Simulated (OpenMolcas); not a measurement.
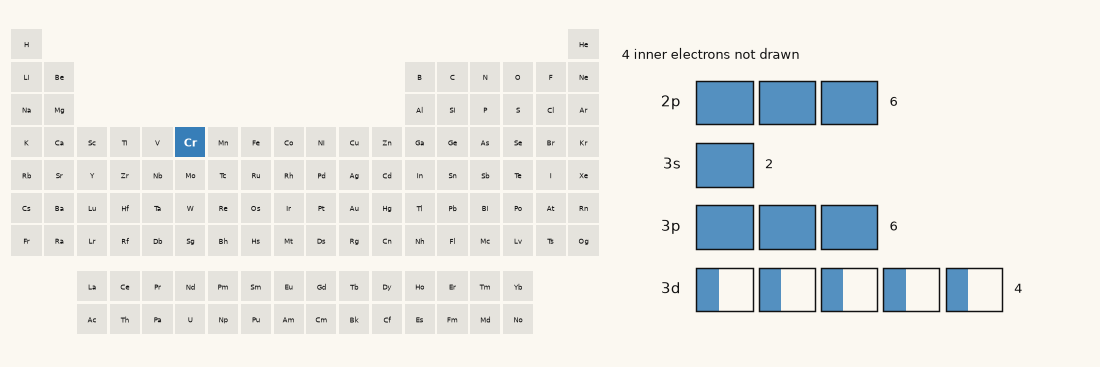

Left, the place of chromium in the periodic table; right, the outer shells of the leading configuration of the lowest level: a box for each of the 2l + 1 orbitals, shaded by the share of the shell that is filled, with the electron count at the right.

**Run report: Cr²⁺, multiconfigurational calculation (part 1 of 2)**

- system: Cr²⁺, among 2 point charges of −3 e at 2.05 Å, linear (D∞h), whose field is part of the energies.
- method: state-averaged CASSCF, active space 4 electrons in the shell 3d, basis ANO-RCC-VDZP, DKH2 scalar Hamiltonian, spin-orbit coupling by RASSI with atomic mean-field integrals (OpenMolcas)

## The input
```
&GATEWAY
Coord
1

Cr 0.0 0.0 0.0
Basis=ANO-RCC-VDZP
Group=XYZ
NoMove
AngMom=0.0 0.0 0.0
AMFI
XField
1 Angstrom 0
0.000000 0.000000 2.050000 -3.000000
&SEWARD
&RASSCF
FileOrb=start.orb
Symmetry=1
Spin=5
nActEl=4 0 0
Inactive=3 6
Ras2=5 0
CIRoot=5 5 1
SDav=5
CIMx=300
Iter=120 100
PrWF=0.3
OrbListing=Nothing
MaxOrb=0
>>> COPY $Project.JobIph JOB001
&RASSCF
FileOrb=start.orb
Symmetry=1
Spin=3
nActEl=4 0 0
Inactive=3 6
Ras2=5 0
CIRoot=45 45 1
SDav=45
CIMx=300
Iter=120 100
PrWF=0.3
OrbListing=Nothing
MaxOrb=0
>>> COPY $Project.JobIph JOB002
&RASSCF
FileOrb=start.orb
Symmetry=1
Spin=1
nActEl=4 0 0
Inactive=3 6
Ras2=5 0
CIRoot=50 50 1
SDav=50
CIMx=300
Iter=120 100
PrWF=0.3
OrbListing=Nothing
MaxOrb=0
>>> COPY $Project.JobIph JOB003
&RASSI
NrOfJobIphs=3 5 45 50
1 2 3 4 5
1 2 3 4 5 6 7 8 9 10 11 12 13 14 15 16 17 18 19 20 21 22 23 24 25 26 27
28 29 30 31 32 33 34 35 36 37 38 39 40 41 42 43 44 45
1 2 3 4 5 6 7 8 9 10 11 12 13 14 15 16 17 18 19 20 21 22 23 24 25 26 27
28 29 30 31 32 33 34 35 36 37 38 39 40 41 42 43 44 45 46 47 48 49 50
IphNames
JOB001
JOB002
JOB003
EJob
SpinOrbit
DIPRint=1.0
SOCoupling=1000.0
Subsets=2
Property=9
'ANGMOM' 1 'ANGMOM' 2 'ANGMOM' 3 'MLTPL  1' 1 'MLTPL  1' 2 'MLTPL  1' 3
'AMFI' 1 'AMFI' 2 'AMFI' 3
SOProperty=3
'ANGMOM' 1 'ANGMOM' 2 'ANGMOM' 3
```

The file start.orb holds starting orbitals from an earlier step. A driver script formed the levels outside the program, from RASSI's spin-orbit matrix and the active-space energies, averaged over the components of each term or state.

Command:
```bash
OMP_NUM_THREADS=1 MOLCAS_MEM=1689 MOLCAS_PROJECT=a pymolcas a.inp > a.log  # once for each step of the input, in one work folder
```

## The program's output (extracts)
```
--- SEWARD ---
Basis set label: CR.ANO-RCC...5S4P2D1F.

      Electronic valence basis set:
      ------------------
      Associated Effective Charge  24.000000 au
      Associated Actual Charge     24.000000 au
      Nuclear Model: Point charge

      Shell  nPrim  nBasis  Cartesian Spherical Contaminant
         s      21       5        X
         p      15       4        X
         d      10       2                 X
         f       6       1                 X
                  Relativistic Douglas-Kroll-Hess integrals:
                    - DKH order of Hamiltonian: 2
                    - DKH order of Properties : 0
                  Atomic mean-field integrals
--- RASSCF ---
Wave function specifications:
      -----------------------------

      Number of closed shell electrons          18
      Number of electrons in active shells       4
      Max number of holes in RAS1 space          0
      Max nr of electrons in RAS3 space          0
      Number of inactive orbitals                9
      Number of active orbitals                  5
      Number of secondary orbitals              20
      Spin quantum number                      2.0
      State symmetry                             1
Orbital specifications:
      -----------------------

      Symmetry species                           1   2
                                                ag  au
      Frozen orbitals                            0   0
      Inactive orbitals                          3   6
      Active orbitals                            5   0
      RAS1 orbitals                              0   0
      RAS2 orbitals                              5   0
      RAS3 orbitals                              0   0
      Secondary orbitals                         7  13
      Deleted orbitals                           0   0
      Number of basis functions                 15  19
      Number of CSFs                             5
      Number of root(s) required                 5
      Iter CI   SX   CI       RASSCF       Energy    max ROT     max BLB   max BLB  Level Ln srch  Step   QN
          iter iter root      energy       change     param      element    value   shift minimum  type update
 Nr of preliminary CI iterations:   1
      Total energies have been shifted. Add                -1000.00 au
        1   1    8    0   -51.89125179    0.00E+00  -1.69E-01*   6  13 1  2.23E-01*  0.36   0.00    SX    NO
        2   1    8    0   -51.98914777   -9.79E-02*  1.56E-01*   5  11 2  1.30E-01*  0.43   0.00    SX    NO
        3   1    7    0   -52.00822063   -1.91E-02*  5.19E-02    6  12 2 -5.84E-02*  0.29   0.00    SX    NO
        4   1    7    0   -52.01387943   -5.66E-03*  5.81E-02    5  11 2  2.21E-02*  0.30   0.00    SX    NO
        5   1    7    0   -52.01607728   -2.20E-03* -4.92E-02    6  12 2 -2.08E-02*  0.26   1.12    QN   YES
        6   1    7    0   -52.01745674   -1.38E-03* -4.72E-02    5  11 2 -1.30E-02*  0.25   2.07    LS   YES
        7   1    7    0   -52.01794623   -4.89E-04*  3.63E-03    5  11 2 -7.40E-03*  0.23   1.11    QN   YES
        8   1    6    0   -52.01800041   -5.42E-05*  1.10E-03    6  10 1  9.48E-04*  0.23   1.17    QN   YES
        9   1    5    0   -52.01800340   -2.99E-06*  1.32E-04    6  12 2  2.56E-04*  0.23   1.11    QN   YES
       10   1    4    0   -52.01800346   -5.69E-08* -5.25E-06    6  12 2  3.50E-05   0.23   1.05    QN   YES
       11   1    3    0   -52.01800346   -3.87E-10  -1.17E-06    6  12 2  3.46E-06   0.23   1.11    QN   YES
      Convergence after 11 iterations
       12   1    3    0   -52.01800346   -9.32E-12  -1.17E-06    4  11 1  2.58E-07   0.23   1.11    QN   YES
      Natural orbitals and occupation numbers for root  1
      sym 1:   1.000000   1.000000  -0.000000   1.000000   1.000000
      Natural orbitals and occupation numbers for root  2
      sym 1:   1.000000   0.000000   1.000000   1.000000   1.000000
      Natural orbitals and occupation numbers for root  3
      sym 1:   1.000000   1.000000   1.000000  -0.000000   1.000000
::    RASSCF root number  1 Total energy:  -1052.03946062
::    RASSCF root number  2 Total energy:  -1052.03850760
::    RASSCF root number  3 Total energy:  -1052.03850760
::    RASSCF root number  4 Total energy:  -1051.98677073
::    RASSCF root number  5 Total energy:  -1051.98677073
--- RASSCF ---
Wave function specifications:
      -----------------------------

      Number of closed shell electrons          18
      Number of electrons in active shells       4
      Max number of holes in RAS1 space          0
      Max nr of electrons in RAS3 space          0
      Number of inactive orbitals                9
      Number of active orbitals                  5
      Number of secondary orbitals              20
      Spin quantum number                      1.0
      State symmetry                             1
Orbital specifications:
      -----------------------

      Symmetry species                           1   2
                                                ag  au
      Frozen orbitals                            0   0
      Inactive orbitals                          3   6
      Active orbitals                            5   0
      RAS1 orbitals                              0   0
      RAS2 orbitals                              5   0
      RAS3 orbitals                              0   0
      Secondary orbitals                         7  13
      Deleted orbitals                           0   0
      Number of basis functions                 15  19
      Number of CSFs                            45
      Number of root(s) required                45
      Iter CI   SX   CI       RASSCF       Energy    max ROT     max BLB   max BLB  Level Ln srch  Step   QN
          iter iter root      energy       change     param      element    value   shift minimum  type update
 Nr of preliminary CI iterations:   1
      Total energies have been shifted. Add                -1000.00 au
        1   1    7    0   -51.88807238    0.00E+00  -2.05E-02    7  14 1 -2.16E-02*  0.20   0.00    SX    NO
        2   1    8    0   -51.88915699   -1.08E-03*  1.20E-02    5  10 2 -2.12E-02*  0.18   0.00    SX    NO
        3   1    7    0   -51.88933515   -1.78E-04* -5.74E-03    6  12 2  1.07E-02*  0.20   0.00    SX    NO
        4   1    7    0   -51.88940383   -6.87E-05*  5.43E-03    4  11 2 -8.04E-03*  0.19   0.00    SX    NO
        5   1    7    0   -51.88943452   -3.07E-05*  2.20E-03    6  12 2  5.62E-03*  0.19   0.59    LS   YES
        6   1    6    0   -51.88946199   -2.75E-05* -7.52E-04    6   9 1 -2.42E-04*  0.19   1.01    QN   YES
        7   1    5    0   -51.88946281   -8.20E-07* -8.94E-04    6   9 1 -1.43E-04*  0.19   2.19    LS   YES
        8   1    5    0   -51.88946316   -3.44E-07*  1.03E-04    3  10 1  8.25E-05   0.19   1.00    QN   YES
        9   1    5    0   -51.88946318   -2.76E-08*  3.07E-05    3  10 1  3.57E-05   0.19   1.35    QN   YES
       10   1    3    0   -51.88946319   -2.30E-09   1.87E-07    4   8 2 -1.03E-06   0.19   1.01    QN   YES
      Convergence after 10 iterations
       11   1    3    0   -51.88946319   -6.82E-13   1.87E-07    4   8 2 -1.23E-07   0.19   1.01    QN   YES
      Natural orbitals and occupation numbers for root  1
      sym 1:   1.841478   0.113725   0.113725   0.931088   0.999983
      Natural orbitals and occupation numbers for root  2
      sym 1:   0.931088   0.113725   0.113725   1.841478   0.999983
      Natural orbitals and occupation numbers for root  3
      sym 1:   1.298836   0.566533   0.566532   1.298837   0.269262
::    RASSCF root number  1 Total energy:  -1051.97166105
::    RASSCF root number  2 Total energy:  -1051.97166105
::    RASSCF root number  3 Total energy:  -1051.96936493
::    RASSCF root number  4 Total energy:  -1051.96936493
::    RASSCF root number  5 Total energy:  -1051.96401445
::    RASSCF root number  6 Total energy:  -1051.96401445
::    RASSCF root number  7 Total energy:  -1051.95758205
::    RASSCF root number  8 Total energy:  -1051.95758205
::    RASSCF root number  9 Total energy:  -1051.94931931
::    RASSCF root number 10 Total energy:  -1051.94931931
::    RASSCF root number 11 Total energy:  -1051.94897909
::    RASSCF root number 12 Total energy:  -1051.94897909
::    RASSCF root number 13 Total energy:  -1051.94036845
::    RASSCF root number 14 Total energy:  -1051.94036845
::    RASSCF root number 15 Total energy:  -1051.93763116
::    RASSCF root number 16 Total energy:  -1051.93374552
::    RASSCF root number 17 Total energy:  -1051.92996456
::    RASSCF root number 18 Total energy:  -1051.92996456
::    RASSCF root number 19 Total energy:  -1051.92885906
::    RASSCF root number 20 Total energy:  -1051.92885906
::    RASSCF root number 21 Total energy:  -1051.92122976
::    RASSCF root number 22 Total energy:  -1051.89992741
::    RASSCF root number 23 Total energy:  -1051.89966276
::    RASSCF root number 24 Total energy:  -1051.89966276
::    RASSCF root number 25 Total energy:  -1051.89530348
::    RASSCF root number 26 Total energy:  -1051.89530348
::    RASSCF root number 27 Total energy:  -1051.88414485
::    RASSCF root number 28 Total energy:  -1051.88414485
::    RASSCF root number 29 Total energy:  -1051.88197372
::    RASSCF root number 30 Total energy:  -1051.88197372
--- RASSCF ---
Wave function specifications:
      -----------------------------

      Number of closed shell electrons          18
      Number of electrons in active shells       4
      Max number of holes in RAS1 space          0
      Max nr of electrons in RAS3 space          0
      Number of inactive orbitals                9
      Number of active orbitals                  5
      Number of secondary orbitals              20
      Spin quantum number                      0.0
      State symmetry                             1
Orbital specifications:
      -----------------------

      Symmetry species                           1   2
                                                ag  au
      Frozen orbitals                            0   0
      Inactive orbitals                          3   6
      Active orbitals                            5   0
      RAS1 orbitals                              0   0
      RAS2 orbitals                              5   0
      RAS3 orbitals                              0   0
      Secondary orbitals                         7  13
      Deleted orbitals                           0   0
      Number of basis functions                 15  19
      Number of CSFs                            50
      Number of root(s) required                50
      Iter CI   SX   CI       RASSCF       Energy    max ROT     max BLB   max BLB  Level Ln srch  Step   QN
          iter iter root      energy       change     param      element    value   shift minimum  type update
 Nr of preliminary CI iterations:   1
      Total energies have been shifted. Add                -1000.00 au
        1   1    7    0   -51.82587422    0.00E+00  -9.12E-03    5  14 1 -9.65E-03*  0.19   0.00    SX    NO
        2   1    7    0   -51.82612657   -2.52E-04* -5.51E-03    4  11 2 -1.08E-02*  0.18   0.00    SX    NO
        3   1    7    0   -51.82616898   -4.24E-05*  2.92E-03    6  12 2  5.71E-03*  0.18   0.00    SX    NO
        4   1    7    0   -51.82618665   -1.77E-05* -2.64E-03    5  10 2 -4.51E-03*  0.18   0.00    SX    NO
        5   1    6    0   -51.82619540   -8.75E-06* -1.10E-03    6  12 2  3.22E-03*  0.18   0.58    LS   YES
        6   1    5    0   -51.82620498   -9.58E-06* -1.82E-04    5  14 1 -6.58E-05   0.18   1.00    QN   YES
        7   1    5    0   -51.82620505   -6.63E-08* -1.52E-04    8   9 1  3.17E-05   0.18   1.83    LS   YES
        8   1    5    0   -51.82620507   -1.73E-08* -2.91E-05    3  10 1  2.54E-05   0.18   1.00    QN   YES
        9   1    4    0   -51.82620507   -2.27E-09  -1.09E-05    3  10 1  1.09E-05   0.18   1.41    QN   YES
      Convergence after  9 iterations
       10   1    4    0   -51.82620507   -2.26E-10  -1.09E-05    5   7 2 -3.13E-07   0.18   1.41    QN   YES
      Natural orbitals and occupation numbers for root  1
      sym 1:   0.310686   1.448681   0.481266   0.310686   1.448681
      Natural orbitals and occupation numbers for root  2
      sym 1:   0.500000   1.000000   1.000000   0.500000   1.000000
      Natural orbitals and occupation numbers for root  3
      sym 1:   0.500000   1.000000   1.000000   0.500000   1.000000
::    RASSCF root number  1 Total energy:  -1051.92515777
::    RASSCF root number  2 Total energy:  -1051.92129851
::    RASSCF root number  3 Total energy:  -1051.92129851
::    RASSCF root number  4 Total energy:  -1051.91739661
::    RASSCF root number  5 Total energy:  -1051.91739661
::    RASSCF root number  6 Total energy:  -1051.91687448
::    RASSCF root number  7 Total energy:  -1051.91687447
::    RASSCF root number  8 Total energy:  -1051.91197374
::    RASSCF root number  9 Total energy:  -1051.91197374
::    RASSCF root number 10 Total energy:  -1051.91191316
::    RASSCF root number 11 Total energy:  -1051.91191316
::    RASSCF root number 12 Total energy:  -1051.90515476
::    RASSCF root number 13 Total energy:  -1051.90515476
::    RASSCF root number 14 Total energy:  -1051.89961154
::    RASSCF root number 15 Total energy:  -1051.89961154
::    RASSCF root number 16 Total energy:  -1051.88643526
::    RASSCF root number 17 Total energy:  -1051.88643526
::    RASSCF root number 18 Total energy:  -1051.88129599
::    RASSCF root number 19 Total energy:  -1051.88098488
::    RASSCF root number 20 Total energy:  -1051.88098488
::    RASSCF root number 21 Total energy:  -1051.87603466
::    RASSCF root number 22 Total energy:  -1051.87268965
::    RASSCF root number 23 Total energy:  -1051.87268965
::    RASSCF root number 24 Total energy:  -1051.87009776
::    RASSCF root number 25 Total energy:  -1051.87009776
::    RASSCF root number 26 Total energy:  -1051.86074066
::    RASSCF root number 27 Total energy:  -1051.86074066
::    RASSCF root number 28 Total energy:  -1051.82524861
::    RASSCF root number 29 Total energy:  -1051.82524861
::    RASSCF root number 30 Total energy:  -1051.82301899
```

(Continued in part 2.) Outcome of the run: converged.

Run time: the OpenMolcas run behind this took 27 s of wall time on one thread of Arm Neoverse V1. The host was shared, so the time is rough.
